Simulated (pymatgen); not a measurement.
# Replacing Te by S in TlBiTe₂: what the powder lines tell

TlBiTe₂ in the tetragonal space group P4/mmm, a = 4.595 Å and c = 6.474 Å (computed by DFT). Kinematic patterns for neutrons of 2.52 Å, with 50 % of the Te atoms replaced at random by S. Each pattern is scaled to its strongest line.

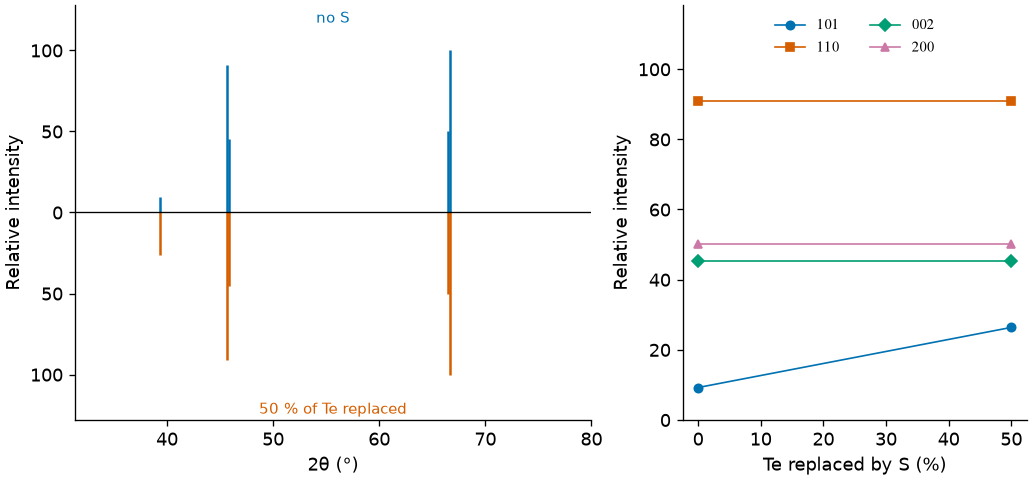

(101) at 39.30° changes most, from 9 % of the strongest line to 26 %. The cell was kept fixed, so the lines stay where they are; in a real solid solution the lattice constants would change too and shift them. Whether TlBiTe₂ takes this structure at room conditions isn't tested here.

Measured cost of the runs behind these results (pymatgen, neutron powder pattern, TlBiTe2): 2 runs, 1.1 to 1.2 s each, on 1 thread of Arm Neoverse V2, shared host.
